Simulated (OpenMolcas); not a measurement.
Multiconfigurational calculation for Mn⁴⁺

- system: Mn⁴⁺, among 6 point charges of −1.43 e at 2.06 Å, octahedron (Oh), whose field is part of the energies.
- method: state-averaged CASSCF, active space 3 electrons in the shell 3d, basis ANO-RCC-VDZP, DKH2 scalar Hamiltonian, spin-orbit coupling by RASSI with atomic mean-field integrals (OpenMolcas)

### Log (extracts)
```
--- SEWARD ---
Basis set label: MN.ANO-RCC...5S4P2D1F.

      Electronic valence basis set:
      ------------------
      Associated Effective Charge  25.000000 au
      Associated Actual Charge     25.000000 au
      Nuclear Model: Point charge

      Shell  nPrim  nBasis  Cartesian Spherical Contaminant
         s      21       5        X
         p      15       4        X
         d      10       2                 X
         f       6       1                 X
                  Relativistic Douglas-Kroll-Hess integrals:
                    - DKH order of Hamiltonian: 2
                    - DKH order of Properties : 0
                  Atomic mean-field integrals
--- RASSCF ---
Wave function specifications:
      -----------------------------

      Number of closed shell electrons          18
      Number of electrons in active shells       3
      Max number of holes in RAS1 space          0
      Max nr of electrons in RAS3 space          0
      Number of inactive orbitals                9
      Number of active orbitals                  5
      Number of secondary orbitals              20
      Spin quantum number                      1.5
      State symmetry                             1
Orbital specifications:
      -----------------------

      Symmetry species                           1   2
                                                ag  au
      Frozen orbitals                            0   0
      Inactive orbitals                          3   6
      Active orbitals                            5   0
      RAS1 orbitals                              0   0
      RAS2 orbitals                              5   0
      RAS3 orbitals                              0   0
      Secondary orbitals                         7  13
      Deleted orbitals                           0   0
      Number of basis functions                 15  19
      Number of CSFs                            10
      Number of root(s) required                10
      Iter CI   SX   CI       RASSCF       Energy    max ROT     max BLB   max BLB  Level Ln srch  Step   QN
          iter iter root      energy       change     param      element    value   shift minimum  type update
 Nr of preliminary CI iterations:   1
      Total energies have been shifted. Add                -1000.00 au
        1   1    6    0  -161.93182112    0.00E+00  -2.35E-01*   5  11 2 -5.90E-01*  0.00   0.00    SX    NO
        2   1    4    0  -162.32687677   -3.95E-01*  3.80E-02    4  10 2  2.08E-01*  0.00   0.00    SX    NO
        3   1    4    0  -162.33990548   -1.30E-02* -2.53E-02    6  12 2 -4.18E-02*  0.00   0.00    SX    NO
        4   1    4    0  -162.34169856   -1.79E-03*  1.06E-02    6  12 2  2.21E-02*  0.00   0.00    SX    NO
        5   1    4    0  -162.34203151   -3.33E-04*  3.32E-03    6  12 2 -9.49E-03*  0.00   0.69    QN   YES
        6   1    3    0  -162.34211732   -8.58E-05* -7.65E-05    4  10 2 -1.24E-04*  0.00   1.02    QN   YES
        7   1    2    0  -162.34211735   -3.33E-08*  6.37E-07    4  10 2  3.59E-06   0.00   1.00    QN   YES
        8   1    2    0  -162.34211735   -9.09E-12   4.55E-08    3   9 1 -2.26E-07   0.00   1.06    QN   YES
      Convergence after  8 iterations
        9   1    2    0  -162.34211735   -1.36E-12   4.55E-08    3   9 1 -8.30E-09   0.00   1.06    QN   YES
      Natural orbitals and occupation numbers for root  1
      sym 1:   1.000000  -0.000000   1.000000   1.000000  -0.000000
      Natural orbitals and occupation numbers for root  2
      sym 1:   0.981340   0.018660   1.000000   0.981340   0.018660
      Natural orbitals and occupation numbers for root  3
      sym 1:   0.975621   0.975621   1.000000   0.024379   0.024379
::    RASSCF root number  1 Total energy:  -1162.37809077
::    RASSCF root number  2 Total energy:  -1162.37092748
::    RASSCF root number  3 Total energy:  -1162.37092748
::    RASSCF root number  4 Total energy:  -1162.37092748
::    RASSCF root number  5 Total energy:  -1162.36527053
::    RASSCF root number  6 Total energy:  -1162.36527053
::    RASSCF root number  7 Total energy:  -1162.36527053
::    RASSCF root number  8 Total energy:  -1162.27816291
::    RASSCF root number  9 Total energy:  -1162.27816291
::    RASSCF root number 10 Total energy:  -1162.27816291
--- RASSCF ---
Wave function specifications:
      -----------------------------

      Number of closed shell electrons          18
      Number of electrons in active shells       3
      Max number of holes in RAS1 space          0
      Max nr of electrons in RAS3 space          0
      Number of inactive orbitals                9
      Number of active orbitals                  5
      Number of secondary orbitals              20
      Spin quantum number                      0.5
      State symmetry                             1
Orbital specifications:
      -----------------------

      Symmetry species                           1   2
                                                ag  au
      Frozen orbitals                            0   0
      Inactive orbitals                          3   6
      Active orbitals                            5   0
      RAS1 orbitals                              0   0
      RAS2 orbitals                              5   0
      RAS3 orbitals                              0   0
      Secondary orbitals                         7  13
      Deleted orbitals                           0   0
      Number of basis functions                 15  19
      Number of CSFs                            40
      Number of root(s) required                40
      Iter CI   SX   CI       RASSCF       Energy    max ROT     max BLB   max BLB  Level Ln srch  Step   QN
          iter iter root      energy       change     param      element    value   shift minimum  type update
 Nr of preliminary CI iterations:   1
      Total energies have been shifted. Add                -1000.00 au
        1   1    3    0  -162.20873740    0.00E+00  -1.33E-02    8  15 1 -1.10E-02*  0.00   0.00    SX    NO
        2   1    4    0  -162.20938552   -6.48E-04* -3.94E-03    6  10 2 -1.14E-02*  0.00   0.00    SX    NO
        3   1    4    0  -162.20945769   -7.22E-05* -1.84E-03    6  10 2  4.27E-03*  0.00   0.00    SX    NO
        4   1    4    0  -162.20947111   -1.34E-05* -7.98E-04    6  10 2 -1.91E-03*  0.00   0.00    SX    NO
        5   1    3    0  -162.20947369   -2.58E-06*  2.43E-04    6  10 2  8.35E-04*  0.00   0.70    QN   YES
        6   1    2    0  -162.20947430   -6.08E-07* -1.84E-07    6  10 2  8.63E-07   0.00   1.00    QN   YES
        7   1    1    0  -162.20947430    6.82E-13   1.37E-11    3   9 1  1.84E-08   0.00   0.13    QN   YES
      Convergence after  7 iterations
        8   1    1    0  -162.20947430    1.14E-12   1.37E-11    3   9 1  1.85E-08   0.00   0.13    QN   YES
      Natural orbitals and occupation numbers for root  1
      sym 1:   0.259603   0.878646   0.794595   0.748821   0.318336
      Natural orbitals and occupation numbers for root  2
      sym 1:   0.318336   0.736062   0.820113   0.865887   0.259603
      Natural orbitals and occupation numbers for root  3
      sym 1:   0.272957   0.757023   0.752247   0.711189   0.506585
::    RASSCF root number  1 Total energy:  -1162.27919267
::    RASSCF root number  2 Total energy:  -1162.27919267
::    RASSCF root number  3 Total energy:  -1162.27855085
::    RASSCF root number  4 Total energy:  -1162.27855085
::    RASSCF root number  5 Total energy:  -1162.27855085
::    RASSCF root number  6 Total energy:  -1162.27823070
::    RASSCF root number  7 Total energy:  -1162.27524467
::    RASSCF root number  8 Total energy:  -1162.27524467
::    RASSCF root number  9 Total energy:  -1162.27524467
::    RASSCF root number 10 Total energy:  -1162.25077846
::    RASSCF root number 11 Total energy:  -1162.25077846
::    RASSCF root number 12 Total energy:  -1162.25077846
::    RASSCF root number 13 Total energy:  -1162.24858560
::    RASSCF root number 14 Total energy:  -1162.24858560
::    RASSCF root number 15 Total energy:  -1162.24858560
::    RASSCF root number 16 Total energy:  -1162.24512417
::    RASSCF root number 17 Total energy:  -1162.24512417
::    RASSCF root number 18 Total energy:  -1162.24425205
::    RASSCF root number 19 Total energy:  -1162.24425205
::    RASSCF root number 20 Total energy:  -1162.24425205
::    RASSCF root number 21 Total energy:  -1162.24314415
::    RASSCF root number 22 Total energy:  -1162.24314415
::    RASSCF root number 23 Total energy:  -1162.24314415
::    RASSCF root number 24 Total energy:  -1162.23453259
::    RASSCF root number 25 Total energy:  -1162.23453259
::    RASSCF root number 26 Total energy:  -1162.23453259
::    RASSCF root number 27 Total energy:  -1162.23227785
::    RASSCF root number 28 Total energy:  -1162.23227785
::    RASSCF root number 29 Total energy:  -1162.15772241
::    RASSCF root number 30 Total energy:  -1162.15652498
--- RASSI ---
SPIN-FREE ENERGIES:
  (Shifted by EMIN (a.u.) =      -1162.3780907670)

 SF State       Relative EMIN(au)   Rel lowest level(eV)    D:o, cm**(-1)      L_eff

     1             0.0000000000        0.0000000000              0.0000         3.0
     2             0.0071632904        0.1949230627           1572.1605         3.0
     3             0.0071632904        0.1949230627           1572.1605         3.0
     4             0.0071632904        0.1949230627           1572.1605         3.0
     5             0.0128202409        0.3488565280           2813.7177         3.0
     6             0.0128202409        0.3488565280           2813.7177         3.0
     7             0.0128202409        0.3488565280           2813.7177         3.0
    11             0.0988980993        2.6911543784          21705.6239         4.0
    12             0.0988980993        2.6911543784          21705.6239         4.0
    13             0.0995399149        2.7086190718          21846.4861         4.0
    14             0.0995399149        2.7086190718          21846.4861         4.0
    15             0.0995399149        2.7086190718          21846.4861         4.0
    16             0.0998600654        2.7173308112          21916.7511         4.0
     8             0.0999278538        2.7191754271          21931.6289         1.0
     9             0.0999278538        2.7191754271          21931.6289         1.0
    10             0.0999278538        2.7191754271          21931.6289         1.0
    17             0.1028460959        2.7985848386          22572.1090         4.0
    18             0.1028460959        2.7985848386          22572.1090         4.0
    19             0.1028460959        2.7985848386          22572.1090         4.0
    20             0.1273123071        3.4643443637          27941.8217         3.8
    21             0.1273123071        3.4643443637          27941.8217         3.8
    22             0.1273123071        3.4643443637          27941.8217         3.8
    23             0.1295051666        3.5240151091          28423.0987         4.8
    24             0.1295051666        3.5240151091          28423.0987         4.8
    25             0.1295051666        3.5240151091          28423.0987         4.8
    26             0.1329665948        3.6182053680          29182.7944         4.7
    27             0.1329665948        3.6182053680          29182.7944         4.7
    28             0.1338387190        3.6419370765          29374.2035         4.6
    29             0.1338387190        3.6419370765          29374.2035         4.6
    30             0.1338387190        3.6419370765          29374.2035         4.6
    31             0.1349466206        3.6720846161          29617.3598         3.7
    32             0.1349466206        3.6720846161          29617.3598         3.7
    33             0.1349466206        3.6720846161          29617.3598         3.7
    34             0.1435581748        3.9064169433          31507.3775         2.4
    35             0.1435581748        3.9064169433          31507.3775         2.4
    36             0.1435581748        3.9064169433          31507.3775         2.4
    37             0.1458129164        3.9677715885          32002.2361         2.5
    38             0.1458129164        3.9677715885          32002.2361         2.5
    39             0.2203683608        5.9965285831          48365.2648         3.0
    40             0.2215657899        6.0291122871          48628.0701         3.0
Eigenvalues of complex Hamiltonian:
   -----------------------------------
  (Shifted by EMIN (a.u.) =      -1162.3780907670)

 SO State       Relative EMIN(au)   Rel lowest level(eV)    D:o, cm**(-1)     J-value

     1            -0.0009421879        0.0000000000              0.0000         2.2
     2            -0.0009421879        0.0000000000              0.0000         2.2
     3            -0.0009421879        0.0000000000              0.0000         2.2
     4            -0.0009421879        0.0000000000              0.0000         2.2
     5             0.0060778498        0.1910249571           1540.7202         2.3
     6             0.0060778498        0.1910249571           1540.7202         2.3
     7             0.0061462357        0.1928858308           1555.7291         2.0
     8             0.0061462357        0.1928858308           1555.7291         2.0
     9             0.0061462357        0.1928858308           1555.7291         2.3
    10             0.0061462357        0.1928858308           1555.7291         2.3
    11             0.0071603833        0.2204821945           1778.3088         2.6
    12             0.0071603833        0.2204821945           1778.3088         3.1
    13             0.0071603833        0.2204821945           1778.3088         2.6
    14             0.0071603833        0.2204821945           1778.3088         3.1
    15             0.0074579085        0.2285782670           1843.6081         2.8
    16             0.0074579085        0.2285782670           1843.6081         2.8
    17             0.0115381879        0.3396083251           2739.1259         2.5
    18             0.0115381879        0.3396083251           2739.1259         2.5
    19             0.0125516309        0.3671855149           2961.5509         3.2
    20             0.0125516309        0.3671855149           2961.5509         3.1
    21             0.0125516309        0.3671855149           2961.5509         2.9
    22             0.0125516309        0.3671855149           2961.5509         2.9
    23             0.0143069774        0.4149509262           3346.8049         3.8
    24             0.0143069774        0.4149509262           3346.8049         2.8
    25             0.0143069774        0.4149509262           3346.8049         3.8
    26             0.0143069774        0.4149509262           3346.8049         2.9
    27             0.0153075990        0.4421792262           3566.4160         3.5
    28             0.0153075990        0.4421792262           3566.4160         3.5
    29             0.0977594185        2.6858075347          21662.4987         3.0
    30             0.0977594185        2.6858075347          21662.4987         3.0
    31             0.0977594185        2.6858075347          21662.4987         2.8
    32             0.0977594185        2.6858075347          21662.4987         2.8
    33             0.0979838242        2.6919139250          21711.7500         1.6
    34             0.0979838242        2.6919139250          21711.7500         1.6
    35             0.0983399939        2.7016057938          21789.9202         2.2
    36             0.0983399939        2.7016057938          21789.9202         2.2
    37             0.0987626361        2.7131064739          21882.6795         1.3
    38             0.0987626361        2.7131064739          21882.6795         1.2
    39             0.0987626361        2.7131064739          21882.6795         1.5
    40             0.0987626361        2.7131064739          21882.6795         1.0
    41             0.1003170437        2.7554040621          22223.8325         3.4
Weights of the five most important spin-orbit-free states for each spin-orbit state.

 SO State  Total energy (au)           Spin-free states, spin, and weights
 -------------------------------------------------------------------------------------------------------
    1        -0.000942       1 1.5  0.8913    4 1.5  0.0429    2 1.5  0.0416    3 1.5  0.0207    7 1.5  0.0010
    2        -0.000942       1 1.5  0.8913    3 1.5  0.0500    2 1.5  0.0378    4 1.5  0.0174    5 1.5  0.0010
    3        -0.000942       1 1.5  0.8913    4 1.5  0.0448    2 1.5  0.0336    3 1.5  0.0269    6 1.5  0.0010
    4        -0.000942       1 1.5  0.8913    3 1.5  0.0427    4 1.5  0.0352    2 1.5  0.0273    6 1.5  0.0010
    5         0.006078       4 1.5  0.3189    2 1.5  0.3189    3 1.5  0.3189    6 1.5  0.0143    5 1.5  0.0143
    6         0.006078       4 1.5  0.3189    3 1.5  0.3189    2 1.5  0.3189    5 1.5  0.0143    6 1.5  0.0143
    7         0.006146       4 1.5  0.4861    2 1.5  0.1495    3 1.5  0.1269    5 1.5  0.0863    7 1.5  0.0748
    8         0.006146       4 1.5  0.4835    2 1.5  0.1542    3 1.5  0.1248    5 1.5  0.0869    7 1.5  0.0756
    9         0.006146       3 1.5  0.3797    2 1.5  0.3582    6 1.5  0.0937    7 1.5  0.0625    5 1.5  0.0519
   10         0.006146       3 1.5  0.3853    2 1.5  0.3547    6 1.5  0.0913    7 1.5  0.0645    5 1.5  0.0523
   11         0.007160       4 1.5  0.5297    2 1.5  0.1673    3 1.5  0.1634    1 1.5  0.0755    5 1.5  0.0260
   12         0.007160       3 1.5  0.4099    2 1.5  0.4065    1 1.5  0.0755    4 1.5  0.0438    6 1.5  0.0284
```

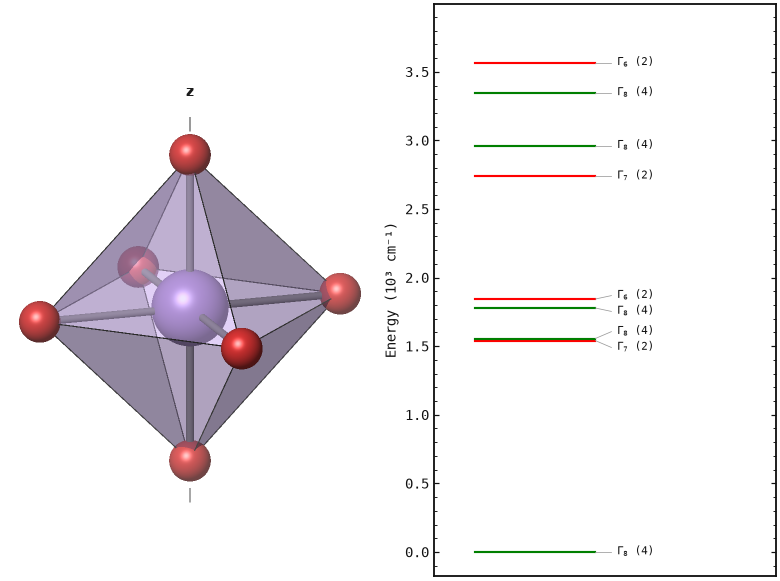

Fig. 1: Mn⁴⁺ (3d³) among 6 point charges of −1.43 e at 2.06 Å, arranged as: octahedron (Oh), with its levels. Labels give the representation in O, Td, D4 or D3 as the site allows (double group for half-integer spin) where it could be assigned and, in brackets, the degeneracy; spin-free states, where drawn, share the zero of the spin-orbit levels. The ground level is Γ₈, 4-fold degenerate, 100 % from states of spin multiplicity 4. The next level lies at 1,540 cm⁻¹ (Γ₇).

### Input file
```
&GATEWAY
Coord
1

Mn 0.0 0.0 0.0
Basis=ANO-RCC-VDZP
Group=XYZ
NoMove
AngMom=0.0 0.0 0.0
AMFI
XField
3 Angstrom 0
2.060000 0.000000 0.000000 -1.430000
0.000000 2.060000 0.000000 -1.430000
0.000000 0.000000 2.060000 -1.430000
&SEWARD
&RASSCF
FileOrb=start.orb
Symmetry=1
Spin=4
nActEl=3 0 0
Inactive=3 6
Ras2=5 0
CIRoot=10 10 1
SDav=10
CIMx=300
Iter=120 100
PrWF=0.3
OrbListing=Nothing
MaxOrb=0
>>> COPY $Project.JobIph JOB001
&RASSCF
FileOrb=start.orb
Symmetry=1
Spin=2
nActEl=3 0 0
Inactive=3 6
Ras2=5 0
CIRoot=40 40 1
SDav=40
CIMx=300
Iter=120 100
PrWF=0.3
OrbListing=Nothing
MaxOrb=0
>>> COPY $Project.JobIph JOB002
&RASSI
NrOfJobIphs=2 10 40
1 2 3 4 5 6 7 8 9 10
1 2 3 4 5 6 7 8 9 10 11 12 13 14 15 16 17 18 19 20 21 22 23 24 25 26 27
28 29 30 31 32 33 34 35 36 37 38 39 40
IphNames
JOB001
JOB002
EJob
SpinOrbit
DIPRint=1.0
SOCoupling=1000.0
Subsets=2
Property=9
'ANGMOM' 1 'ANGMOM' 2 'ANGMOM' 3 'MLTPL  1' 1 'MLTPL  1' 2 'MLTPL  1' 3
'AMFI' 1 'AMFI' 2 'AMFI' 3
SOProperty=3
'ANGMOM' 1 'ANGMOM' 2 'ANGMOM' 3
```

The file start.orb holds starting orbitals from an earlier step. A driver script formed the levels outside the program, from RASSI's spin-orbit matrix and the active-space energies, averaged over the components of each term or state.

Run as:
```bash
OMP_NUM_THREADS=1 MOLCAS_MEM=1689 MOLCAS_PROJECT=a pymolcas a.inp > a.log  # once for each step of the input, in one work folder
```

### Key numbers

```tsv
quantity	value
outcome	converged
energy of the lowest spin-free term	−1162.37809 hartree
energy of the lowest spin-orbit level	−1162.37903 hartree
largest spread among components of a term	0.0 cm⁻¹
hardware	1 thread of Arm Neoverse V1, 24 GiB of memory available, shared host
wall time	10 s
peak memory	0.35 GiB
```

### Remarks

Without dynamic correlation the splittings between terms come out too large, often by 20 to 50 %. Caveats: point charges lack covalency, field too small at true ligand charges.
